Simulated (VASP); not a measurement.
# GaP: crystal structure

GaP in the hexagonal space group P6₃mc, with a = 3.829 Å and c = 6.319 Å. Cell and atoms were relaxed with r²SCAN with rVV10 dispersion in VASP.

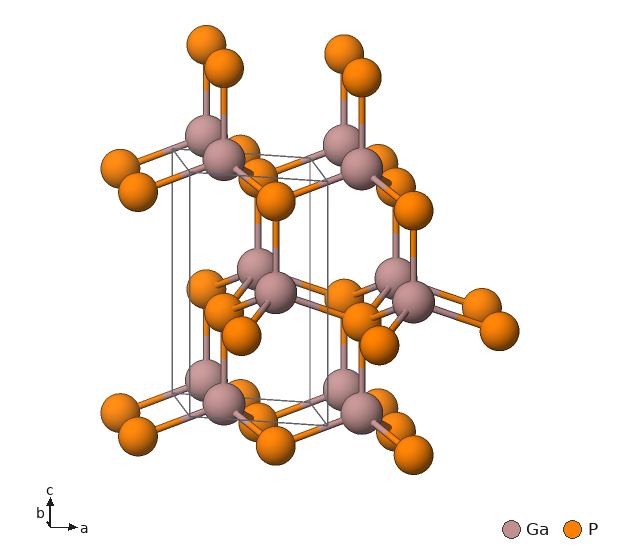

The frame is the conventional cell. Atoms beyond the cell are drawn where they complete the neighbours of those inside.

Around each Ga lie four P, at the corners of a tetrahedron, 2.35–2.36 Å away. The GaP₄ tetrahedra share corners with one another. Each P is bound to four Ga. The bonds link all atoms into one three-dimensional net.

The conventional cell holds 2 formula units in 80.2 Å³, which makes a density of 4.17 g/cm³.

Measured cost: 6.3 min on 8 MPI ranks of Intel Xeon 6975P-C (Granite Rapids), shared host (VASP, cell relaxation, r2SCAN+rVV10, GaP, 4 atoms, k-mesh 10×10×6, cutoff 450 eV).
